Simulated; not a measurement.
## Ti6H: geometry relaxation (part 1 of 2)

The run: geometry relaxation of Ti6H (slab, 7 atoms in the cell). Method and program: DFT PBE, scalar-relativistic, plane waves, PAW, PAW set soft_1, no spin polarisation.

The structure derives from an entry of the Crystallography Open Database. The input holds or restrains some coordinates. Forces given for the steps count only the free coordinates.

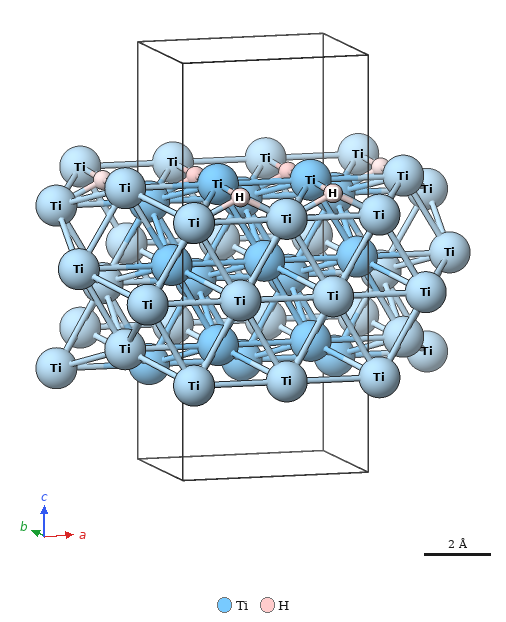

Fig. 1: The starting structure (ball-and-stick view of the 2 × 1 repeat of the cell, with the vacuum cut short, seen slightly off an axis; neighbours outside the cell are drawn fainter). An atom can appear more than once, as a periodic image.

The input
```yaml
crystal:
  lattice:
    - [2.9381632083, 0.0, 0.0]
    - [0.0, 4.6504654186, 0.0]
    - [0.0, 0.0, 21.2842241985]
  atoms:
    - { symbol: Ti, position: [0.0, 0.75, 0.1879326191] }
    - { symbol: Ti, position: [0.5, 0.25, 0.2277825405] }
    - { symbol: Ti, position: [0.5, 0.75, 0.3074823831] }
    - { symbol: Ti, position: [0.0, 0.25, 0.3461291997] }
    - { symbol: Ti, position: [0.0, 0.75, 0.4220680059] }
    - { symbol: Ti, position: [0.5, 0.25, 0.45969372] }
    - { symbol: H, position: [0.5, 0.75, 0.4559350676] }
basis:
  ecutwfc: 420
kpoints:
  mp_grid: { grid: [9, 6, 1] }
hamiltonian:
  xc: pbe
  pseudopotentials: { kind: paw, paw: { folder: soft_1 } }
scf:
  occupations: { method: gaussian, width: 0.1 }
output:
  forces: true
  eigenvalues: true
  write_density: true
  write_potential: true
  elf: true
  volumetric_format: npy
relax:
  adjacent_minimum: "off"
  f_tol: 0.025
  max_steps: 16
  constraints: [{ sites: [0, 1, 2, 3, 4, 5] }, { sites: [6], fix: xy }]
efield:
  axis: 3
  dipole_correction: true
  ramp_width: 0.04
```

Launch command:
```bash
dft run input.yaml --threads 2 --pin off --max-ram 6144MiB --backend cpu --events-out ev --progress --plain --runs-dir out
```

What the program printed
```
Engine: dft, x86_64-unknown-linux-gnu
Pseudopotentials: kind: paw
Pseudopotential: Ti, paw, valence charge 12, recommended cutoff 420 eV (normal), [file]
Pseudopotential: H, paw, valence charge 1, recommended cutoff 420 eV (normal), [file]
Functional definition: PBE
  parameter kappa = 0.804
  parameter beta = 0.06672455060314922
  exchange = pbe_x(kappa = kappa, mu = beta*pi^2/3)
  correlation = pbe_c(beta = beta)
Crystal: 7 atoms, lattice volume = 290.824 Å³
Basis set: ecut = 420 eV, 5681 PW (Γ), exchange–correlation on 40×64×288 points (8 copies of the dense FFT grid, shifted against one another)
Bands: 44, of which v1, the nominal top of the filled ones, is band 37 counted from 1 (36 counted from 0)
Symmetry: 4 space group operations
Space group: Pmm2 (ITA 25), of the structure as read, at distance tolerance 6.6e-5 Å
k-points: 20 of 54
Non-local potential: Ti, projectors of the file, l = 0: 3, l = 1: 2, l = 2: 3, l = 3: 1
Non-local potential: H, projectors of the file, l = 0: 2, l = 1: 1
PAW form: soft (Blöchl's): semilocal exchange-correlation on the pseudo side does not see the compensation charge
PAW one-centre angular grid: Ti, 590 points (default); XC on 64 Gauss nodes
PAW one-centre angular grid: H, 110 points (default); XC on 64 Gauss nodes
Initial density: superposition of atomic densities (neutral atoms: chi_scale 0, normalization atom)
Initial wavefunctions: pseudopotential atomic-orbital guess
Functional: x = pbe(κ = 0.804, μ = 0.2195149727645171), c = pbe(β = 0.06672455060314922)
SCF iter   1: F=—  HF=-15017.122960 eV  |F-HF|=—  |Δ(HF+E_count)|=         —  Δρ=6.04e-2  dr2=8.49e1  ethr=3.10e-3  p=0.000 e·Å  D=1.06e-7 V/Å  ΔV_dip=-0.00 eV  dr2_dipole=5.98e0  V_vac-E_F(+/−)=8.08/8.08 eV  ⟨swp⟩=9.9  Hψ=4297  notcnv=0
efield: sawtooth ramp at fractional position 0.8038 (placed from the atoms, in the widest stretch of the axis that holds none; the zero of the levels goes with the place), width 0.0400; the density the first Hamiltonian is built on has a dipole p = 0.000 e·Å; the dipole correction subtracts the counter field D = 1.06e-7 V/Å, which shifts the + side's vacuum level by -0.00 eV against the − side's; the planar-averaged density in the ramp window peaks in size at 2.4e-7 e/Å³
preconditioner: auto → LDOS  [metal: Δε(μ)=0.008 eV  Ē_g=3.017 eV  σ=0.100 eV  W_gap=0.05  n_scr=42 (ndim 8)  ℏωp=10.9 eV  f_vac=0.538  D(μ)=10.51/eV (n_scr^D=76)  β→1.0]
SCF iter   2: F=—  HF=-15014.168930 eV  |F-HF|=—  |Δ(HF+E_count)|=    2.95e0  Δρ=5.86e-2  dr2=7.29e1  ethr=3.10e-3  p=-0.071 e·Å  D=-4.41e-2 V/Å  ΔV_dip=0.94 eV  dr2_dipole=1.77e0  V_vac-E_F(+/−)=2.02/1.08 eV  ⟨swp⟩=7.5  Hψ=3467  notcnv=0  defer=20
SCF iter   3: F=—  HF=-15010.715660 eV  |F-HF|=—  |Δ(HF+E_count)|=    3.45e0  Δρ=1.38e-2  dr2=1.11e0  ethr=3.10e-3  p=-0.010 e·Å  D=-6.14e-3 V/Å  ΔV_dip=0.13 eV  dr2_dipole=1.95e-1  V_vac-E_F(+/−)=4.47/4.34 eV  ⟨swp⟩=5.9  Hψ=2357  notcnv=1  defer=28
SCF iter   4: F=—  HF=-15010.720675 eV  |F-HF|=—  |Δ(HF+E_count)|=   5.02e-3  Δρ=4.75e-3  dr2=1.13e-1  ethr=1.52e-3  p=-0.016 e·Å  D=-1.02e-2 V/Å  ΔV_dip=0.22 eV  dr2_dipole=9.54e-3  V_vac-E_F(+/−)=4.17/3.96 eV  ⟨swp⟩=5.1  Hψ=1336  notcnv=0  defer=13
SCF iter   5: F=—  HF=-15010.727512 eV  |F-HF|=—  |Δ(HF+E_count)|=   6.84e-3  Δρ=1.97e-3  dr2=1.77e-2  ethr=1.54e-4  p=-0.015 e·Å  D=-9.61e-3 V/Å  ΔV_dip=0.20 eV  dr2_dipole=4.29e-3  V_vac-E_F(+/−)=4.01/3.81 eV  ⟨swp⟩=2.3  Hψ=1336  notcnv=0  defer=10
SCF iter   6: F=—  HF=-15010.732533 eV  |F-HF|=—  |Δ(HF+E_count)|=   5.02e-3  Δρ=1.22e-3  dr2=1.16e-2  ethr=2.43e-5  p=-0.013 e·Å  D=-8.31e-3 V/Å  ΔV_dip=0.18 eV  dr2_dipole=3.84e-3  V_vac-E_F(+/−)=3.95/3.78 eV  ⟨swp⟩=2.1  Hψ=1127  notcnv=0  defer=10
SCF iter   7: F=—  HF=-15010.733762 eV  |F-HF|=—  |Δ(HF+E_count)|=   1.23e-3  Δρ=3.21e-4  dr2=5.39e-4  ethr=1.58e-5  p=-0.012 e·Å  D=-7.31e-3 V/Å  ΔV_dip=0.16 eV  dr2_dipole=5.54e-5  V_vac-E_F(+/−)=3.93/3.77 eV  ⟨swp⟩=1.7  Hψ=931  notcnv=0  defer=10
SCF iter   8: F=—  HF=-15010.733982 eV  |F-HF|=—  |Δ(HF+E_count)|=   2.20e-4  Δρ=1.51e-4  dr2=1.78e-4  ethr=7.38e-7  p=-0.011 e·Å  D=-6.65e-3 V/Å  ΔV_dip=0.14 eV  dr2_dipole=9.06e-6  V_vac-E_F(+/−)=3.91/3.76 eV  ⟨swp⟩=2.9  Hψ=1271  notcnv=0  defer=10
SCF iter   9: F=—  HF=-15010.734006 eV  |F-HF|=—  |Δ(HF+E_count)|=   2.47e-5  Δρ=6.47e-5  dr2=2.58e-5  ethr=2.44e-7  p=-0.010 e·Å  D=-6.40e-3 V/Å  ΔV_dip=0.14 eV  dr2_dipole=3.82e-6  V_vac-E_F(+/−)=3.89/3.76 eV  ⟨swp⟩=2.2  Hψ=1145  notcnv=0  defer=10
SCF iter  10: F=-15010.734011 eV  HF=-15010.734013 eV  |F-HF|=1.64e-6  |Δ(HF+E_count)|=   6.79e-6  Δρ=2.78e-5  dr2=5.15e-6  ethr=2.14e-8  p=-0.010 e·Å  D=-6.33e-3 V/Å  ΔV_dip=0.13 eV  dr2_dipole=1.16e-8  V_vac-E_F(+/−)=3.89/3.75 eV  ⟨swp⟩=26.6  Hψ=10119  notcnv=0
SCF 1 converged in 10 iterations: F = -15010.734011 eV  dr2 = 5.15e-6
  greatest PAW one-centre occupation: 0.999 electrons in one spin orbital (limit 2), on the Ti atom at site 2 (counted from 0), in its partial waves of l = 0
relax step   1: F+E_penalty+E_count = -15010.73401142 eV  Δ(F+E_penalty+E_count) = +0.000e0 eV  max|allowed force component| = 2.153e0 eV/Å  Δτ_max = 0.0000 Å  (10 SCF iters, dr2 threshold 1.56e-5 eV, accepted)
Initial density: handed on by an earlier stage of this run
Initial wavefunctions: those handed on with the density
iter 1 solved again at ethr=6.35e-4 eV; its pass at ethr=3.10e-3 eV (dr2=4.64e-1 eV) is discarded
SCF iter   1: F=—  HF=-15011.118997 eV  |F-HF|=—  |Δ(HF+E_count)|=         —  Δρ=8.15e-3  dr2=3.96e-1  ethr=6.35e-4  p=-0.010 e·Å  D=-6.33e-3 V/Å  ΔV_dip=0.13 eV  dr2_dipole=4.13e-2  V_vac-E_F(+/−)=3.87/3.74 eV  ⟨swp⟩=1.1  Hψ=2632  notcnv=0  defer=8
efield: sawtooth ramp at fractional position 0.8038 (handed on by an earlier solve), width 0.0400; the density the first Hamiltonian is built on has a dipole p = -0.010 e·Å; the dipole correction subtracts the counter field D = -6.33e-3 V/Å, which shifts the + side's vacuum level by +0.13 eV against the − side's; the planar-averaged density in the ramp window peaks in size at 1.7e-6 e/Å³
preconditioner: auto → LDOS  [metal: Δε(μ)=0.046 eV  Ē_g=2.410 eV  σ=0.100 eV  W_gap=0.25  n_scr=42 (ndim 8)  ℏωp=10.9 eV  f_vac=0.555  D(μ)=12.04/eV (n_scr^D=108)  β→1.0]
SCF iter   2: F=—  HF=-15011.091018 eV  |F-HF|=—  |Δ(HF+E_count)|=   2.80e-2  Δρ=3.48e-3  dr2=5.79e-2  ethr=5.43e-4  p=-0.009 e·Å  D=-5.70e-3 V/Å  ΔV_dip=0.12 eV  dr2_dipole=3.60e-4  V_vac-E_F(+/−)=3.87/3.74 eV  ⟨swp⟩=2.4  Hψ=1262  notcnv=0  defer=8
SCF iter   3: F=—  HF=-15011.090202 eV  |F-HF|=—  |Δ(HF+E_count)|=   8.16e-4  Δρ=1.36e-3  dr2=1.09e-2  ethr=7.93e-5  p=-0.007 e·Å  D=-4.38e-3 V/Å  ΔV_dip=0.09 eV  dr2_dipole=8.29e-5  V_vac-E_F(+/−)=3.84/3.74 eV  ⟨swp⟩=2.4  Hψ=1633  notcnv=0  defer=8
SCF iter   4: F=—  HF=-15011.089705 eV  |F-HF|=—  |Δ(HF+E_count)|=   4.97e-4  Δρ=2.79e-4  dr2=2.94e-4  ethr=1.50e-5  p=-0.006 e·Å  D=-3.88e-3 V/Å  ΔV_dip=0.08 eV  dr2_dipole=1.47e-5  V_vac-E_F(+/−)=3.83/3.74 eV  ⟨swp⟩=2.0  Hψ=1134  notcnv=0  defer=8
SCF iter   5: F=—  HF=-15011.089681 eV  |F-HF|=—  |Δ(HF+E_count)|=   2.32e-5  Δρ=1.34e-4  dr2=1.10e-4  ethr=4.02e-7  p=-0.006 e·Å  D=-3.50e-3 V/Å  ΔV_dip=0.07 eV  dr2_dipole=4.57e-7  V_vac-E_F(+/−)=3.82/3.74 eV  ⟨swp⟩=2.5  Hψ=1473  notcnv=0  defer=8
SCF iter   6: F=-15011.089682 eV  HF=-15011.089687 eV  |F-HF|=5.38e-6  |Δ(HF+E_count)|=   5.53e-6  Δρ=3.88e-5  dr2=1.01e-5  ethr=1.37e-7  p=-0.005 e·Å  D=-3.13e-3 V/Å  ΔV_dip=0.07 eV  dr2_dipole=1.43e-7  V_vac-E_F(+/−)=3.81/3.75 eV  ⟨swp⟩=18.8  Hψ=7944  notcnv=0
SCF 2 converged in 6 iterations: F = -15011.089682 eV  dr2 = 1.01e-5
relax step   2: F+E_penalty+E_count = -15011.08968162 eV  Δ(F+E_penalty+E_count) = -3.557e-1 eV  max|allowed force component| = 1.461e0 eV/Å  Δτ_max = 0.1950 Å  (6 SCF iters, dr2 threshold 1.00e-4 eV, accepted)
iter 1 solved again at ethr=6.93e-4 eV; its pass at ethr=3.10e-3 eV (dr2=5.06e-1 eV) is discarded
SCF iter   1: F=—  HF=-15011.319125 eV  |F-HF|=—  |Δ(HF+E_count)|=         —  Δρ=7.33e-3  dr2=4.17e-1  ethr=6.93e-4  p=-0.005 e·Å  D=-3.13e-3 V/Å  ΔV_dip=0.07 eV  dr2_dipole=5.83e-2  V_vac-E_F(+/−)=3.79/3.73 eV  ⟨swp⟩=1.1  Hψ=2639  notcnv=0  defer=6
efield: sawtooth ramp at fractional position 0.8038 (handed on by an earlier solve), width 0.0400; the density the first Hamiltonian is built on has a dipole p = -0.005 e·Å; the dipole correction subtracts the counter field D = -3.13e-3 V/Å, which shifts the + side's vacuum level by +0.07 eV against the − side's; the planar-averaged density in the ramp window peaks in size at 2.2e-6 e/Å³
preconditioner: auto → LDOS  [metal: Δε(μ)=0.005 eV  Ē_g=2.392 eV  σ=0.100 eV  W_gap=0.03  n_scr=42 (ndim 8)  ℏωp=10.9 eV  f_vac=0.555  D(μ)=12.19/eV (n_scr^D=108)  β→1.0]
SCF iter   2: F=—  HF=-15011.293939 eV  |F-HF|=—  |Δ(HF+E_count)|=   2.52e-2  Δρ=2.64e-3  dr2=2.94e-2  ethr=5.71e-4  p=-0.005 e·Å  D=-2.87e-3 V/Å  ΔV_dip=0.06 eV  dr2_dipole=2.11e-5  V_vac-E_F(+/−)=3.80/3.74 eV  ⟨swp⟩=2.0  Hψ=1252  notcnv=0  defer=6
SCF iter   3: F=—  HF=-15011.295358 eV  |F-HF|=—  |Δ(HF+E_count)|=   1.42e-3  Δρ=1.17e-3  dr2=7.27e-3  ethr=4.02e-5  p=-0.003 e·Å  D=-1.91e-3 V/Å  ΔV_dip=0.04 eV  dr2_dipole=1.00e-8  V_vac-E_F(+/−)=3.78/3.74 eV  ⟨swp⟩=2.9  Hψ=1587  notcnv=0  defer=6
SCF iter   4: F=—  HF=-15011.294959 eV  |F-HF|=—  |Δ(HF+E_count)|=   3.99e-4  Δρ=2.19e-4  dr2=1.91e-4  ethr=9.95e-6  p=-0.003 e·Å  D=-1.63e-3 V/Å  ΔV_dip=0.03 eV  dr2_dipole=2.09e-5  V_vac-E_F(+/−)=3.77/3.74 eV  ⟨swp⟩=2.0  Hψ=1100  notcnv=0  defer=6
SCF iter   5: F=—  HF=-15011.294965 eV  |F-HF|=—  |Δ(HF+E_count)|=   5.52e-6  Δρ=1.07e-4  dr2=6.48e-5  ethr=1.37e-7  p=-0.002 e·Å  D=-1.34e-3 V/Å  ΔV_dip=0.03 eV  dr2_dipole=3.39e-9  V_vac-E_F(+/−)=3.77/3.74 eV  ⟨swp⟩=18.8  Hψ=8437  notcnv=0
SCF iter   6: F=-15011.294967 eV  HF=-15011.294969 eV  |F-HF|=1.53e-6  |Δ(HF+E_count)|=   3.90e-6  Δρ=2.65e-5  dr2=4.04e-6  ethr=8.87e-8  p=-0.002 e·Å  D=-1.12e-3 V/Å  ΔV_dip=0.02 eV  dr2_dipole=3.51e-7  V_vac-E_F(+/−)=3.76/3.74 eV  ⟨swp⟩=16.8  Hψ=8511  notcnv=0
SCF 3 converged in 6 iterations: F = -15011.294967 eV  dr2 = 4.04e-6
relax step   3: F+E_penalty+E_count = -15011.29496721 eV  Δ(F+E_penalty+E_count) = -2.053e-1 eV  max|allowed force component| = 6.384e-1 eV/Å  Δτ_max = 0.1950 Å  (6 SCF iters, dr2 threshold 1.00e-4 eV, accepted)
iter 1 solved again at ethr=5.36e-4 eV; its pass at ethr=3.10e-3 eV (dr2=3.91e-1 eV) is discarded
SCF iter   1: F=—  HF=-15011.358514 eV  |F-HF|=—  |Δ(HF+E_count)|=         —  Δρ=5.91e-3  dr2=3.23e-1  ethr=5.36e-4  p=-0.002 e·Å  D=-1.12e-3 V/Å  ΔV_dip=0.02 eV  dr2_dipole=5.15e-2  V_vac-E_F(+/−)=3.75/3.72 eV  ⟨swp⟩=1.1  Hψ=2623  notcnv=0  defer=7
efield: sawtooth ramp at fractional position 0.8038 (handed on by an earlier solve), width 0.0400; the density the first Hamiltonian is built on has a dipole p = -0.002 e·Å; the dipole correction subtracts the counter field D = -1.12e-3 V/Å, which shifts the + side's vacuum level by +0.02 eV against the − side's; the planar-averaged density in the ramp window peaks in size at 1.1e-6 e/Å³
preconditioner: auto → LDOS  [metal: Δε(μ)=0.009 eV  Ē_g=2.372 eV  σ=0.100 eV  W_gap=0.05  n_scr=42 (ndim 8)  ℏωp=10.9 eV  f_vac=0.554  D(μ)=12.28/eV (n_scr^D=108)  β→1.0]
SCF iter   2: F=—  HF=-15011.340085 eV  |F-HF|=—  |Δ(HF+E_count)|=   1.84e-2  Δρ=1.82e-3  dr2=1.42e-2  ethr=4.43e-4  p=-0.002 e·Å  D=-1.52e-3 V/Å  ΔV_dip=0.03 eV  dr2_dipole=6.85e-4  V_vac-E_F(+/−)=3.77/3.74 eV  ⟨swp⟩=2.0  Hψ=1164  notcnv=0  defer=7
SCF iter   3: F=—  HF=-15011.342133 eV  |F-HF|=—  |Δ(HF+E_count)|=   2.05e-3  Δρ=7.95e-4  dr2=2.89e-3  ethr=1.95e-5  p=-0.002 e·Å  D=-1.30e-3 V/Å  ΔV_dip=0.03 eV  dr2_dipole=9.41e-8  V_vac-E_F(+/−)=3.76/3.73 eV  ⟨swp⟩=2.8  Hψ=1243  notcnv=0  defer=8
SCF iter   4: F=—  HF=-15011.342011 eV  |F-HF|=—  |Δ(HF+E_count)|=   1.22e-4  Δρ=1.40e-4  dr2=1.19e-4  ethr=3.96e-6  p=-0.002 e·Å  D=-1.32e-3 V/Å  ΔV_dip=0.03 eV  dr2_dipole=3.54e-5  V_vac-E_F(+/−)=3.76/3.73 eV  ⟨swp⟩=2.0  Hψ=1112  notcnv=0  defer=8
SCF iter   5: F=-15011.342036 eV  HF=-15011.342040 eV  |F-HF|=4.31e-6  |Δ(HF+E_count)|=   2.92e-5  Δρ=6.26e-5  dr2=1.40e-5  ethr=1.07e-7  p=-0.002 e·Å  D=-1.27e-3 V/Å  ΔV_dip=0.03 eV  dr2_dipole=2.22e-8  V_vac-E_F(+/−)=3.76/3.73 eV  ⟨swp⟩=18.6  Hψ=8260  notcnv=0
SCF 4 converged in 5 iterations: F = -15011.342036 eV  dr2 = 1.40e-5
relax step   4: F+E_penalty+E_count = -15011.34203563 eV  Δ(F+E_penalty+E_count) = -4.707e-2 eV  max|allowed force component| = 1.093e-1 eV/Å  Δτ_max = 0.1830 Å  (5 SCF iters, dr2 threshold 7.79e-5 eV, accepted)
SCF iter   1: F=—  HF=-15011.343549 eV  |F-HF|=—  |Δ(HF+E_count)|=         —  Δρ=8.89e-4  dr2=7.09e-3  ethr=1.24e-4  p=-0.002 e·Å  D=-1.27e-3 V/Å  ΔV_dip=0.03 eV  dr2_dipole=1.10e-3  V_vac-E_F(+/−)=3.76/3.74 eV  ⟨swp⟩=2.0  Hψ=1451  notcnv=0  defer=1
efield: sawtooth ramp at fractional position 0.8038 (handed on by an earlier solve), width 0.0400; the density the first Hamiltonian is built on has a dipole p = -0.002 e·Å; the dipole correction subtracts the counter field D = -1.27e-3 V/Å, which shifts the + side's vacuum level by +0.03 eV against the − side's; the planar-averaged density in the ramp window peaks in size at 1.9e-6 e/Å³
preconditioner: auto → LDOS  [metal: Δε(μ)=0.055 eV  Ē_g=2.381 eV  σ=0.100 eV  W_gap=0.29  n_scr=42 (ndim 8)  ℏωp=10.9 eV  f_vac=0.555  D(μ)=11.64/eV (n_scr^D=98)  β→1.0]
SCF iter   2: F=—  HF=-15011.343113 eV  |F-HF|=—  |Δ(HF+E_count)|=   4.36e-4  Δρ=2.61e-4  dr2=5.46e-4  ethr=9.72e-6  p=-0.002 e·Å  D=-1.05e-3 V/Å  ΔV_dip=0.02 eV  dr2_dipole=1.12e-4  V_vac-E_F(+/−)=3.76/3.74 eV  ⟨swp⟩=2.0  Hψ=1199  notcnv=0  defer=1
SCF iter   3: F=—  HF=-15011.343605 eV  |F-HF|=—  |Δ(HF+E_count)|=   4.91e-4  Δρ=8.74e-5  dr2=4.05e-5  ethr=7.48e-7  p=-0.002 e·Å  D=-1.02e-3 V/Å  ΔV_dip=0.02 eV  dr2_dipole=4.13e-6  V_vac-E_F(+/−)=3.76/3.74 eV  ⟨swp⟩=2.0  Hψ=1124  notcnv=0  defer=1
SCF iter   4: F=—  HF=-15011.343604 eV  |F-HF|=—  |Δ(HF+E_count)|=   2.46e-7  Δρ=1.72e-5  dr2=1.82e-6  ethr=5.55e-8  p=-0.002 e·Å  D=-9.98e-4 V/Å  ΔV_dip=0.02 eV  dr2_dipole=3.76e-7  V_vac-E_F(+/−)=3.76/3.74 eV  ⟨swp⟩=2.4  Hψ=1146  notcnv=0  defer=1
SCF iter   5: F=-15011.343605 eV  HF=-15011.343605 eV  |F-HF|=1.14e-7  |Δ(HF+E_count)|=   6.70e-7  Δρ=7.47e-6  dr2=3.05e-7  ethr=1.02e-9  p=-0.002 e·Å  D=-9.90e-4 V/Å  ΔV_dip=0.02 eV  dr2_dipole=4.07e-8  V_vac-E_F(+/−)=3.76/3.74 eV  ⟨swp⟩=16.4  Hψ=7038  notcnv=0
SCF 5 converged in 5 iterations: F = -15011.343605 eV  dr2 = 3.05e-7
  Residual-converged pass: ⟨swp⟩=1.1  Hψ=961  notcnv=0  max |occ|·‖R‖ = 7.0e-9 eV (tolerance 1.0e-8 eV)  dr2=3.05e-7  dr2_onsite=1.35e-8  max |Δocc| = 7.6e-11
relax step   5: F+E_penalty+E_count = -15011.34360494 eV  Δ(F+E_penalty+E_count) = -1.569e-3 eV  max|allowed force component| = 8.504e-3 eV/Å  Δτ_max = 0.0306 Å  (5 SCF iters, dr2 threshold 7.47e-7 eV, accepted)
iter 1 solved again at ethr=3.99e-10 eV; its pass at ethr=3.10e-3 eV (dr2=2.91e-7 eV) is discarded
SCF iter   1: F=—  HF=-15011.343232 eV  |F-HF|=—  |Δ(HF+E_count)|=         —  Δρ=7.64e-6  dr2=2.93e-7  ethr=3.99e-10  p=-0.002 e·Å  D=-9.90e-4 V/Å  ΔV_dip=0.02 eV  dr2_dipole=3.37e-8  V_vac-E_F(+/−)=3.76/3.74 eV  ⟨swp⟩=1.0  Hψ=2240  notcnv=0
efield: sawtooth ramp at fractional position 0.8038 (handed on by an earlier solve), width 0.0400; the density the first Hamiltonian is built on has a dipole p = -0.002 e·Å; the dipole correction subtracts the counter field D = -9.90e-4 V/Å, which shifts the + side's vacuum level by +0.02 eV against the − side's; the planar-averaged density in the ramp window peaks in size at 2.1e-6 e/Å³
preconditioner: auto → LDOS  [metal: Δε(μ)=0.057 eV  Ē_g=2.380 eV  σ=0.100 eV  W_gap=0.30  n_scr=42 (ndim 8)  ℏωp=10.9 eV  f_vac=0.555  D(μ)=11.73/eV (n_scr^D=98)  β→1.0]
SCF iter   2: F=—  HF=-15011.343605 eV  |F-HF|=—  |Δ(HF+E_count)|=   3.73e-4  Δρ=5.91e-6  dr2=1.54e-7  ethr=3.99e-10  p=-0.002 e·Å  D=-9.82e-4 V/Å  ΔV_dip=0.02 eV  dr2_dipole=7.96e-9  V_vac-E_F(+/−)=3.76/3.74 eV  ⟨swp⟩=2.0  Hψ=1576  notcnv=0
SCF iter   3: F=-15011.343605 eV  HF=-15011.343605 eV  |F-HF|=1.47e-8  |Δ(HF+E_count)|=   3.53e-9  Δρ=2.06e-6  dr2=3.10e-8  ethr=1.37e-10  p=-0.002 e·Å  D=-9.80e-4 V/Å  ΔV_dip=0.02 eV  dr2_dipole=6.04e-9  V_vac-E_F(+/−)=3.76/3.74 eV  ⟨swp⟩=11.2  Hψ=5580  notcnv=0
SCF 6 converged in 3 iterations: F = -15011.343605 eV  dr2 = 3.10e-8
relax step   6: F+E_penalty+E_count = -15011.34360517 eV  Δ(F+E_penalty+E_count) = -2.258e-7 eV  max|allowed force component| = 8.624e-3 eV/Å  Δτ_max = 0.0000 Å  (3 SCF iters, accepted)
```

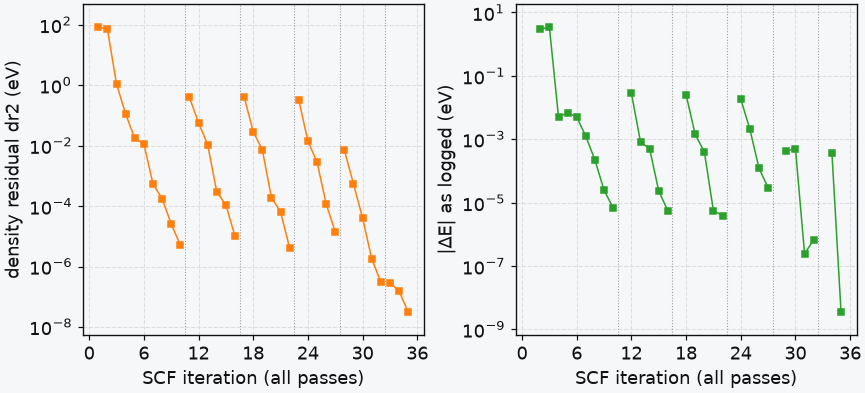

Fig. 2: Convergence of the self-consistent field: density residual dr2 and size of the energy change against the SCF iteration. The dotted lines part the SCF passes of the relaxation: geometry steps, rejected trials and re-solves on a re-selected basis. The 6 passes take 3 to 10 iterations each, 35 in all.

Timing: the PBE relaxation behind this (7 atoms in its input) took 1.8 min of wall time on 2 threads of Intel Xeon Platinum 8259CL (Skylake/Cascade Lake), with a peak memory of 0.66 GiB. The host was shared, so the time is rough. The program was a development build.
